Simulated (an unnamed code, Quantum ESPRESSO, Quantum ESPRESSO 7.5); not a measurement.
**Band offsets of the GaAs/ZnSe(110) superlattice, 5 + 5 layers, a = 5.63 Å**

How do the band edges meet in the GaAs/ZnSe(110) superlattice, 5 + 5 layers, a = 5.63 Å?

Main program and level: Quantum ESPRESSO 7.5; plane-wave DFT, LDA, GBRV ultrasoft pseudopotentials (cross-check by the unnamed code with PAW datasets).

The experiments to compare with:

“InterMat: Accelerating Band Offset Prediction in Semiconductor Interfaces with DFT and Deep Learning” (2024, arxiv:2401.02021) quotes from earlier work for GaAs/ZnSe (heterojunction): valence-band offset (size of the offset at GaAs/ZnSe) 0.98 eV.

## 1. Starting point

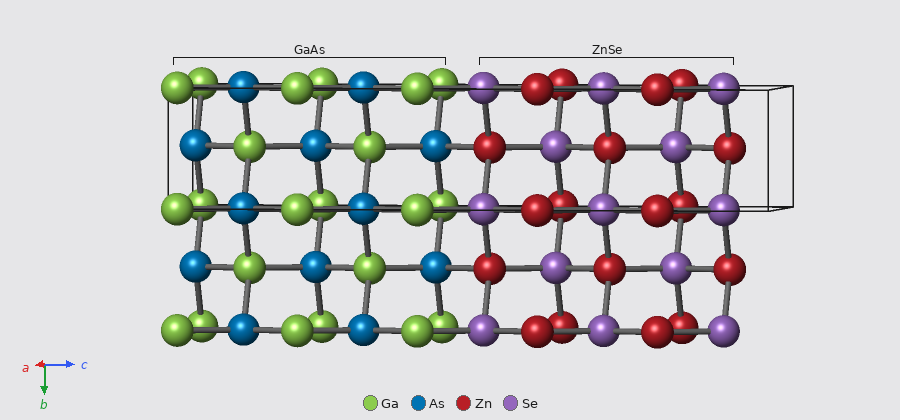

The cell as given, from the side, with the c axis across the page (gallium green, arsenic blue, zinc red, selenium purple). 1×2×1 cells are drawn. Some periodic images of atoms are drawn too.

The cell holds 20 atoms: 5 Ga, 5 As, 5 Zn and 5 Se. Its edges and angles: a = 5.630 Å, b = 3.981 Å, c = 19.905 Å, α = 90.0°, β = 90.0°, γ = 90.0°. Regions: GaAs, 10 atoms (5 Ga and 5 As); ZnSe, 10 atoms (5 Zn and 5 Se). The structure's axis is c.

## 2. The superlattice in the unnamed code, atoms held

The atoms stay on the ideal cubic sites, so that each half of the superlattice is the very crystal whose bulk edges are computed below.

input.yaml

```yaml
crystal:
  lattice:
    - [5.63, 0.0, 0.0]
    - [0.0, 3.9810111781, 0.0]
    - [0.0, 0.0, 19.9050558904]
  atoms:
    - { symbol: Ga, position: [0.0, 0.0, 0.0] }
    - { symbol: As, position: [0.25, 0.5, 0.0] }
    - { symbol: Ga, position: [0.5, 0.5, 0.1] }
    - { symbol: As, position: [0.75, 0.0, 0.1] }
    - { symbol: Ga, position: [0.0, 0.0, 0.2] }
    - { symbol: As, position: [0.25, 0.5, 0.2] }
    - { symbol: Ga, position: [0.5, 0.5, 0.3] }
    - { symbol: As, position: [0.75, 0.0, 0.3] }
    - { symbol: Ga, position: [0.0, 0.0, 0.4] }
    - { symbol: As, position: [0.25, 0.5, 0.4] }
    - { symbol: Zn, position: [0.5, 0.5, 0.5] }
    - { symbol: Se, position: [0.75, 0.0, 0.5] }
    - { symbol: Zn, position: [0.0, 0.0, 0.6] }
    - { symbol: Se, position: [0.25, 0.5, 0.6] }
    - { symbol: Zn, position: [0.5, 0.5, 0.7] }
    - { symbol: Se, position: [0.75, 0.0, 0.7] }
    - { symbol: Zn, position: [0.0, 0.0, 0.8] }
    - { symbol: Se, position: [0.25, 0.5, 0.8] }
    - { symbol: Zn, position: [0.5, 0.5, 0.9] }
    - { symbol: Se, position: [0.75, 0.0, 0.9] }
kpoints:
  mp_grid: { grid: [6, 8, 1] }
hamiltonian:
  xc: lda
scf:
  occupations: { method: fermi_dirac, width: 0.02 }
  convergence: { dr2_threshold: 1.0e-08 }
output:
  eigenvalues: true
  write_potential: true
  write_density: true
  volumetric_format: npy
checkpoint:
  write: relax.run
  compress: false
  write_wavefunctions: false
```

Launch:

```bash
$ dft run input.yaml --threads 4 --pin off --max-ram 16384MiB --backend cpu --events-out ev --progress --plain --runs-dir out
```

Numbers of over 12 decimals in the logs are rounded to 6 here.

The program printed:

```text
Engine: dft, aarch64-unknown-linux-gnu
Pseudopotentials: kind: paw
Pseudopotential: Ga, paw, valence charge 13, recommended cutoff 420 eV (normal), Ga.paw
Pseudopotential: As, paw, valence charge 15, recommended cutoff 420 eV (normal), As.paw
Pseudopotential: Zn, paw, valence charge 12, recommended cutoff 420 eV (normal), Zn.paw
Pseudopotential: Se, paw, valence charge 16, recommended cutoff 420 eV (normal), Se.paw
Functional definition: SPW92
  exchange = slater_x
  correlation = pw_c
Crystal: 20 atoms, lattice volume = 446.134 Å³
Basis set: ecut = 420 eV, 8737 PW (Γ)
Bands: 168, of which v1, the nominal top of the filled ones, is band 140 counted from 1 (139 counted from 0)
Symmetry: 4 space group operations
Space group: Pmm2 (ITA 25), of the structure as read, at distance tolerance 7.6e-5 Å
k-points: 20 of 48 (time reversal used)
Non-local potential: Ga, projectors of the file, l = 0: 2, l = 1: 2, l = 2: 3, l = 3: 1
Non-local potential: As, projectors of the file, l = 0: 2, l = 1: 2, l = 2: 3, l = 3: 1
Non-local potential: Zn, projectors of the file, l = 0: 2, l = 1: 2, l = 2: 3, l = 3: 1
Non-local potential: Se, projectors of the file, l = 0: 2, l = 1: 2, l = 2: 3, l = 3: 1
PAW form: soft (Blöchl's): semilocal exchange-correlation on the pseudo side does not see the compensation charge
PAW frozen core: Ga, regenerated for the run's functional, and the local potential with it (the file was generated under x = pbe(κ = 0.804, μ = 0.219515), c = pbe(β = 0.066725))
PAW frozen core: As, regenerated for the run's functional, and the local potential with it (the file was generated under x = pbe(κ = 0.804, μ = 0.219515), c = pbe(β = 0.066725))
PAW frozen core: Zn, regenerated for the run's functional, and the local potential with it (the file was generated under x = pbe(κ = 0.804, μ = 0.219515), c = pbe(β = 0.066725))
PAW frozen core: Se, regenerated for the run's functional, and the local potential with it (the file was generated under x = pbe(κ = 0.804, μ = 0.219515), c = pbe(β = 0.066725))
PAW one-centre angular grid: Ga, 590 points (default); XC on 64 Gauss nodes
PAW one-centre angular grid: As, 590 points (default); XC on 64 Gauss nodes
PAW one-centre angular grid: Zn, 590 points (default); XC on 64 Gauss nodes
PAW one-centre angular grid: Se, 590 points (default); XC on 64 Gauss nodes
Initial density: superposition of atomic densities (neutral atoms: chi_scale 0, normalization atom), corrected by the library's trained network
Initial wavefunctions: pseudopotential atomic-orbital guess
Functional: x = slater, c = lda
SCF iter   1: F=—  HF=-85560.384891 eV  |F-HF|=—  |Δ(HF+E_count)|=         —  Δρ=5.28e-3  dr2=1.02e-1  ethr=1.77e-3  ⟨swp⟩=6.0  Hψ=12635  notcnv=0  defer=3
preconditioner: auto → Resta (q_TF=auto, 2.524 Å⁻¹)  ε∞=4.4  [insulator: Δε(μ)=0.285 eV  Ē_g=12.737 eV  σ=0.020 eV  W_gap=1.00  n_scr=128 (ndim 8)  ℏωp=23.6 eV  f_vac=0.097  D(μ)=0.00/eV (n_scr^D=0)  ε∞_Penn≈4.4]
SCF iter   2: F=—  HF=-85560.354387 eV  |F-HF|=—  |Δ(HF+E_count)|=   3.05e-2  Δρ=2.62e-3  dr2=1.95e-2  ethr=3.66e-5  ⟨swp⟩=2.0  Hψ=5098  notcnv=0  defer=442
SCF iter   3: F=—  HF=-85560.351871 eV  |F-HF|=—  |Δ(HF+E_count)|=   2.52e-3  Δρ=1.40e-3  dr2=4.73e-3  ethr=6.95e-6  ⟨swp⟩=2.0  Hψ=4136  notcnv=0  defer=442
SCF iter   4: F=—  HF=-85560.350567 eV  |F-HF|=—  |Δ(HF+E_count)|=   1.30e-3  Δρ=3.89e-4  dr2=5.99e-4  ethr=1.69e-6  ⟨swp⟩=2.0  Hψ=4050  notcnv=0  defer=442
SCF iter   5: F=—  HF=-85560.350465 eV  |F-HF|=—  |Δ(HF+E_count)|=   1.02e-4  Δρ=1.14e-4  dr2=7.17e-5  ethr=2.14e-7  ⟨swp⟩=2.0  Hψ=4016  notcnv=0  defer=442
SCF iter   6: F=—  HF=-85560.350479 eV  |F-HF|=—  |Δ(HF+E_count)|=   1.42e-5  Δρ=4.63e-5  dr2=1.07e-5  ethr=2.56e-8  ⟨swp⟩=2.0  Hψ=3895  notcnv=0  defer=442
SCF iter   7: F=—  HF=-85560.350538 eV  |F-HF|=—  |Δ(HF+E_count)|=   5.86e-5  Δρ=1.88e-5  dr2=1.32e-6  ethr=3.81e-9  ⟨swp⟩=2.0  Hψ=5018  notcnv=0  defer=442
SCF iter   8: F=—  HF=-85560.350538 eV  |F-HF|=—  |Δ(HF+E_count)|=   2.93e-7  Δρ=8.90e-6  dr2=2.71e-7  ethr=4.71e-10  ⟨swp⟩=2.0  Hψ=5018  notcnv=0  defer=442
SCF iter   9: F=—  HF=-85560.350537 eV  |F-HF|=—  |Δ(HF+E_count)|=   6.86e-8  Δρ=2.56e-6  dr2=2.35e-8  ethr=9.68e-11  ⟨swp⟩=2.0  Hψ=4017  notcnv=0  defer=442
SCF iter  10: F=-85560.350537 eV  HF=-85560.350537 eV  |F-HF|=4.95e-10  |Δ(HF+E_count)|=   2.21e-9  Δρ=1.10e-6  dr2=4.13e-9  ethr=3.57e-12  ⟨swp⟩=8.2  Hψ=12525  notcnv=0
SCF 1 converged in 10 iterations: F = -85560.350537 eV  dr2 = 4.13e-9
  greatest PAW one-centre occupation: 1.000 electrons in one spin orbital (limit 2), on the Se atom at site 19 (counted from 0), in its partial waves of l = 2
SCF converged after 10 iterations
Free energy (F): -85560.350537 eV
Harris-Foulkes:  -85560.350537 eV  (|F-HF|=4.95e-10)
Internal energy: -85560.350536 eV  (E = F + TS)
E sigma→0 (E₀):  -85560.350537 eV
Entropy (-TS):   -0.000002 eV (-0.000 meV/atom)
Fermi energy:    7.928411 eV
--- Per-component energies (eV) ---
  E_band       = -3539.511441
  E_kinetic    = 2359.223495
  E_local      = -41412.245299  (includes V_loc(G=0)·N_el)
  E_nonlocal   = -1055.487332
  E_hartree    = 19941.026562
  E_xc         = -1936.829093
  E_vxc        = -1454.244530  (∫ρ·V_xc dr)
  E_paw        = -36249.460155  (= ΣΔE_a)
  E_vpaw       = -1858.810272  (= ΣTr[D̂ρ^β])
  E_aug_tail   = -0.005257  (compensation charges beyond the density's cutoff)
  E_ewald      = -27244.464525
  E_core_change = 37.891068  (= ΣΔE_core)
  E_smearing   = -0.000002  (= −TS)
  E_closure    = 0.000000  (closes the sum)
  Σ components = -85560.350537   (vs F -85560.350537, Δ=0.00e0)
--- Band table (eV; the first three rows and the last of 20) ---
  k-point 0: bands = [... 136 lower, 7.4499, 7.4862, 7.5244, 7.7451, 8.1118, 9.3379, 9.6160, 9.6813, ... 24 higher]
  k-point 1: bands = [... 136 lower, 6.6990, 6.7416, 7.2483, 7.4747, 9.0540, 9.6949, 10.2597, 10.3097, ... 24 higher]
  k-point 2: bands = [... 136 lower, 6.1531, 6.1712, 6.4818, 7.2965, 9.6641, 9.8836, 9.9977, 10.1758, ... 24 higher]
  k-point 19: bands = [... 136 lower, 6.1759, 6.4118, 6.5912, 6.7581, 8.7491, 9.1819, 10.2524, 10.4429, ... 24 higher]
```

The job ended after 70 s (4 threads of Arm Neoverse V1, shared host; peak memory 2.3 GiB).

This step gave:

| Quantity | Value |
| --- | --- |
| free energy | -85560.3505 eV |
| Fermi energy | 7.928 eV |
| gap by band count | 0.3667 eV |
| symmetry operations | 4 |

## 3. SCF with pw.x of bulk GaAs

Each bulk is run alone at the common lattice constant, to place its band edges against its own mean potential.

Level of this step: plane-wave DFT, LDA, GBRV ultrasoft pseudopotentials (Quantum ESPRESSO 7.5).

System of this step: GaAs, zinc blende at a = 5.63 Å. It takes space group F-43m (No. 216, cubic). Conventional cell: a = 5.630 Å, b = 5.630 Å, c = 5.630 Å, α = 90.00°, β = 90.00°, γ = 90.00°. Ga has 4 As at 2.44 Å nearest. Nearest to As lie 4 Ga at 2.44 Å. Farther neighbours are not listed.

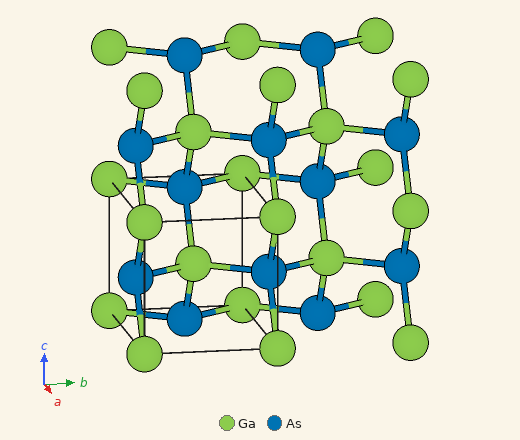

The cell of this step (gallium green, arsenic blue). 1×2×2 cells are drawn. Some periodic images of atoms are drawn too.

a.in

```
&control
  prefix = 'a'
  outdir = './out'
  pseudo_dir = './pseudo'
  calculation = 'scf'
  tprnfor = .true.
/
&system
  ibrav = 0
  nat = 4
  ntyp = 2
  ecutwfc = 40
  ecutrho = 200
  occupations = 'smearing'
  smearing = 'fd'
  degauss = 0.002
/
&electrons
  conv_thr = 1e-07
  mixing_beta = 0.5
  electron_maxstep = 120
/
ATOMIC_SPECIES
  Ga  69.7230  ga_lda_v1.4.uspp.F.UPF
  As  74.9216  as_lda_v1.uspp.F.UPF
CELL_PARAMETERS angstrom
  5.63000000000000 0.00000000000000 0.00000000000000
  0.00000000000000 3.98101117808026 0.00000000000000
  0.00000000000000 0.00000000000000 3.98101117808026
ATOMIC_POSITIONS crystal
  Ga  0.000000000000 0.000000000000 0.000000000000
  As  0.250000000000 0.500000000000 0.000000000000
  Ga  0.500000000000 0.500000000000 0.500000000000
  As  0.750000000000 0.000000000000 0.500000000000
K_POINTS automatic
  6 8 8 0 0 0
```

Launch:

```bash
$ OMP_NUM_THREADS=1 mpirun -n 4 pw.x -nk 4 -in a.in > a.out
```

The program printed:

```text
Program PWSCF v.7.5 starts
[citation notice left out]

     Parallel version (MPI & OpenMP), running on       4 processor cores
     Number of MPI processes:                 4
     Threads/MPI process:                     1

     MPI processes distributed on     1 nodes
[...]
Current dimensions of program PWSCF are:
     Max number of different atomic species (ntypx) = 10
     Max number of k-points (npk) =  40000
     Max angular momentum in pseudopotentials (lmaxx) =  4
     Found identity + ( -0.5000 -0.5000 -0.5000) symmetry
     This is a supercell, fractional translations are disabled
     Message from routine setup:
     using ibrav=0 with symmetry is DISCOURAGED, use correct ibrav instead

     K-points division:     npool     =       4
     Subspace diagonalization in iterative solution of the eigenvalue problem:
     a serial algorithm will be used

     G-vector sticks info
     --------------------
     sticks:   dense  smooth     PW     G-vecs:    dense   smooth      PW
     Sum        1267    1021    315                28739    20503    3483

     Using Slab Decomposition

     bravais-lattice index     =            0
     lattice parameter (alat)  =      10.6392  a.u.
     unit-cell volume          =     602.1321 (a.u.)^3
     number of atoms/cell      =            4
     number of atomic types    =            2
     number of electrons       =        48.00
     number of Kohn-Sham states=           29
     kinetic-energy cutoff     =      40.0000  Ry
     charge density cutoff     =     200.0000  Ry
     scf convergence threshold =      1.0E-07
     mixing beta               =       0.5000
     number of iterations used =            8  plain     mixing
     Exchange-correlation= SLA  PZ   NOGX NOGC
                           (   1   1   0   0   0   0   0)

     celldm(1)=  10.639158  celldm(2)=   0.000000  celldm(3)=   0.000000
     celldm(4)=   0.000000  celldm(5)=   0.000000  celldm(6)=   0.000000

     crystal axes: (cart. coord. in units of alat)
               a(1) = (   1.000000   0.000000   0.000000 )
               a(2) = (   0.000000   0.707107   0.000000 )
               a(3) = (   0.000000   0.000000   0.707107 )

     reciprocal axes: (cart. coord. in units 2 pi/alat)
               b(1) = (  1.000000  0.000000  0.000000 )
               b(2) = (  0.000000  1.414214  0.000000 )
               b(3) = (  0.000000  0.000000  1.414214 )

     PseudoPot. # 1 for Ga read from file:
     ./pseudo/ga_lda_v1.4.uspp.F.UPF
     Pseudo is Ultrasoft + core correction, Zval = 19.0
     Generated by new atomic code, or converted to UPF format
     Using radial grid of  871 points,  6 beta functions with:
                l(1) =   0
                l(2) =   0
                l(3) =   1
                l(4) =   1
                l(5) =   2
                l(6) =   2
     Q(r) pseudized with  8 coefficients,  rinner =    1.250   1.250   1.250
                                                       1.250   1.250

     PseudoPot. # 2 for As read from file:
     ./pseudo/as_lda_v1.uspp.F.UPF
     Pseudo is Ultrasoft + core correction, Zval =  5.0
     Generated by new atomic code, or converted to UPF format
     Using radial grid of  875 points,  6 beta functions with:
                l(1) =   0
                l(2) =   0
                l(3) =   1
                l(4) =   1
                l(5) =   2
                l(6) =   2
     Q(r) pseudized with  8 coefficients,  rinner =    1.300   1.300   1.300
                                                       1.300   1.300

     atomic species   valence    mass     pseudopotential
     Ga               19.00    69.72300     Ga( 1.00)
     As                5.00    74.92160     As( 1.00)

      8 Sym. Ops. (no inversion) found

   Cartesian axes

     site n.     atom                  positions (alat units)
         1        Ga     tau(   1) = (   0.0000000   0.0000000   0.0000000  )
         2        As     tau(   2) = (   0.2500000   0.3535534   0.0000000  )
         3        Ga     tau(   3) = (   0.5000000   0.3535534   0.3535534  )
         4        As     tau(   4) = (   0.7500000   0.0000000   0.3535534  )

     number of k points=    60  Fermi-Dirac smearing, width (Ry)=  0.0020
                       cart. coord. in units 2pi/alat
        k(    1) = (   0.0000000   0.0000000   0.0000000), wk =   0.0052083
        k(    2) = (   0.0000000   0.0000000   0.1767767), wk =   0.0208333
        k(    3) = (   0.0000000   0.0000000   0.3535534), wk =   0.0208333
        k(    4) = (   0.0000000   0.0000000   0.5303301), wk =   0.0208333
        k(    5) = (   0.0000000   0.0000000  -0.7071068), wk =   0.0104167
        k(    6) = (   0.0000000   0.1767767   0.1767767), wk =   0.0208333
        k(    7) = (   0.0000000   0.1767767   0.3535534), wk =   0.0416667
        k(    8) = (   0.0000000   0.1767767   0.5303301), wk =   0.0416667
        k(    9) = (   0.0000000   0.1767767  -0.7071068), wk =   0.0208333
        k(   10) = (   0.0000000   0.3535534   0.3535534), wk =   0.0208333
[...]
k(   60) = (  -0.5000000  -0.7071068  -0.7071068), wk =   0.0052083

     Dense  grid:    28739 G-vectors     FFT dimensions: (  48,  36,  36)

     Smooth grid:    20503 G-vectors     FFT dimensions: (  45,  32,  32)

     Initial potential from superposition of free atoms

     starting charge      45.9996, renormalised to      48.0000
     Starting wfcs are   32 randomized atomic wfcs

     Self-consistent Calculation

     iteration #  1     ecut=    40.00 Ry     beta= 0.50
     Davidson diagonalization with overlap
     ethr =  1.00E-02,  avg # of iterations =  3.8

     total energy              =    -902.96666163 Ry
     estimated scf accuracy    <      13.29098384 Ry

     iteration #  2     ecut=    40.00 Ry     beta= 0.50
[...]
total energy              =    -909.24118957 Ry
     estimated scf accuracy    <       4.38648980 Ry

     iteration #  3     ecut=    40.00 Ry     beta= 0.50
[...]
total energy              =    -909.61474821 Ry
     estimated scf accuracy    <       0.34293702 Ry

     iteration #  4     ecut=    40.00 Ry     beta= 0.50
[...]
total energy              =    -909.63873971 Ry
     estimated scf accuracy    <       0.03214325 Ry

     iteration #  5     ecut=    40.00 Ry     beta= 0.50
[...]
total energy              =    -909.64858926 Ry
     estimated scf accuracy    <       0.00050537 Ry

     iteration #  6     ecut=    40.00 Ry     beta= 0.50
[...]
c_bands:  1 eigenvalues not converged
[...]
total energy              =    -909.64889956 Ry
     estimated scf accuracy    <       0.00003807 Ry

     iteration #  7     ecut=    40.00 Ry     beta= 0.50
[...]
total energy              =    -909.64891453 Ry
     estimated scf accuracy    <       0.00000317 Ry

     iteration #  8     ecut=    40.00 Ry     beta= 0.50
[...]
total energy              =    -909.64891440 Ry
     estimated scf accuracy    <       0.00000148 Ry

     iteration #  9     ecut=    40.00 Ry     beta= 0.50
[...]
End of self-consistent calculation

          k = 0.0000 0.0000 0.0000 (  2541 PWs)   bands (ev):

   -86.8266 -86.8264 -86.8264 -86.8259 -86.8257 -86.8257  -7.8389  -7.7211
    -7.7211  -7.7210  -7.6693  -7.6693  -7.6653  -7.6378  -7.6375  -7.6237
    -5.7474  -3.1859   0.1857   4.4023   4.4023   7.1340   7.1346   7.1346
     7.5171   8.4528   8.6726  10.8212  10.8212

          k = 0.0000 0.0000 0.1768 (  2567 PWs)   bands (ev):

   -86.8265 -86.8264 -86.8263 -86.8261 -86.8261 -86.8260  -7.8354  -7.7318
    -7.7191  -7.7175  -7.6748  -7.6711  -7.6608  -7.6384  -7.6375  -7.6256
    -5.6223  -3.1744   0.2353   3.8555   4.5122   5.5862   6.7177   7.0703
     8.6565   8.6634   9.5999  10.8358  10.9421

          k = 0.0000 0.0000 0.3536 (  2591 PWs)   bands (ev):

   -86.8267 -86.8266 -86.8266 -86.8263 -86.8262 -86.8260  -7.8269  -7.7564
    -7.7132  -7.7095  -7.6840  -7.6765  -7.6527  -7.6400  -7.6364  -7.6303
    -5.2624  -3.2221   0.3758   3.1783   3.9161   4.8293   5.7281   6.8493
     8.9741   9.3558  11.1348  11.3052  11.7081

          k = 0.0000 0.0000 0.5303 (  2581 PWs)   bands (ev):

   -86.8267 -86.8265 -86.8264 -86.8263 -86.8262 -86.8259  -7.8164  -7.7825
    -7.7046  -7.7019  -7.6917  -7.6847  -7.6438  -7.6408  -7.6356  -7.6356
    -4.7142  -3.5121   0.6926   2.4814   3.1264   4.6181   5.3131   6.4390
     9.4160   9.7544  11.8188  11.9147  12.7038

          k = 0.0000 0.0000-0.7071 (  2608 PWs)   bands (ev):

   -86.8269 -86.8267 -86.8266 -86.8264 -86.8263 -86.8260  -7.8028  -7.8027
    -7.6969  -7.6968  -7.6947  -7.6945  -7.6396  -7.6394  -7.6377  -7.6375
    -4.0725  -4.0725   1.3819   1.3820   3.6818   3.6818   5.8876   5.8876
     9.7838   9.7839  12.6879  12.7743  12.7769

          k = 0.0000 0.1768 0.1768 (  2589 PWs)   bands (ev):

   -86.8267 -86.8265 -86.8264 -86.8263 -86.8262 -86.8261  -7.8325  -7.7440
    -7.7140  -7.7138  -7.6786  -7.6728  -7.6574  -7.6408  -7.6358  -7.6274
    -5.4990  -3.1555   0.2743   3.9191   4.0122   5.0714   6.4576   6.4582
     9.4350   9.5785   9.8050  10.1360  11.8010

[...]
the Fermi energy is     7.3424 ev

!    total energy              =    -909.64891489 Ry
     estimated scf accuracy    <       0.00000008 Ry
     smearing contrib. (-TS)   =      -0.00000028 Ry
     internal energy E=F+TS    =    -909.64891462 Ry

     The total energy is F=E-TS. E is the sum of the following terms:
     one-electron contribution =    -811.93058232 Ry
     hartree contribution      =     421.39870398 Ry
     xc contribution           =    -157.78682945 Ry
     ewald contribution        =    -361.33020682 Ry

     convergence has been achieved in   9 iterations

     Forces acting on atoms (cartesian axes, Ry/au):

     atom    1 type  1   force =     0.00000000    0.00000000    0.00000000
     atom    2 type  2   force =    -0.00000110    0.00000000    0.00000000
     atom    3 type  1   force =     0.00000000    0.00000000    0.00000000
     atom    4 type  2   force =     0.00000110    0.00000000    0.00000000

     Total force =     0.000002     Total SCF correction =     0.000021
     SCF correction compared to forces is large: reduce conv_thr to get better values

[...]
=------------------------------------------------------------------------------=
   JOB DONE.
=------------------------------------------------------------------------------=
```

This step gave:

```
free energy  : -12376.4040 eV
Fermi energy : 7.342 eV
```

The run needed 9 iterations to bring the estimated error under 1e-07 Ry.

[end of part 1 of 7]

[Logs are printed without paths, hosts, clocks, repeated set-up lines and the standing remarks that a program may print on its own settings, such as how far it seeks lower states.]

[Hosts, paths, dates, database ids (printed as entryN), source tags and the programs' standing remarks are cut or masked in the printed files.]

[Maps of the electrostatic potential energy from the unnamed code leave out the sawtooth potential of an applied field or a dipole correction, so their vacuum need not be flat; planar profiles and work functions include it.]
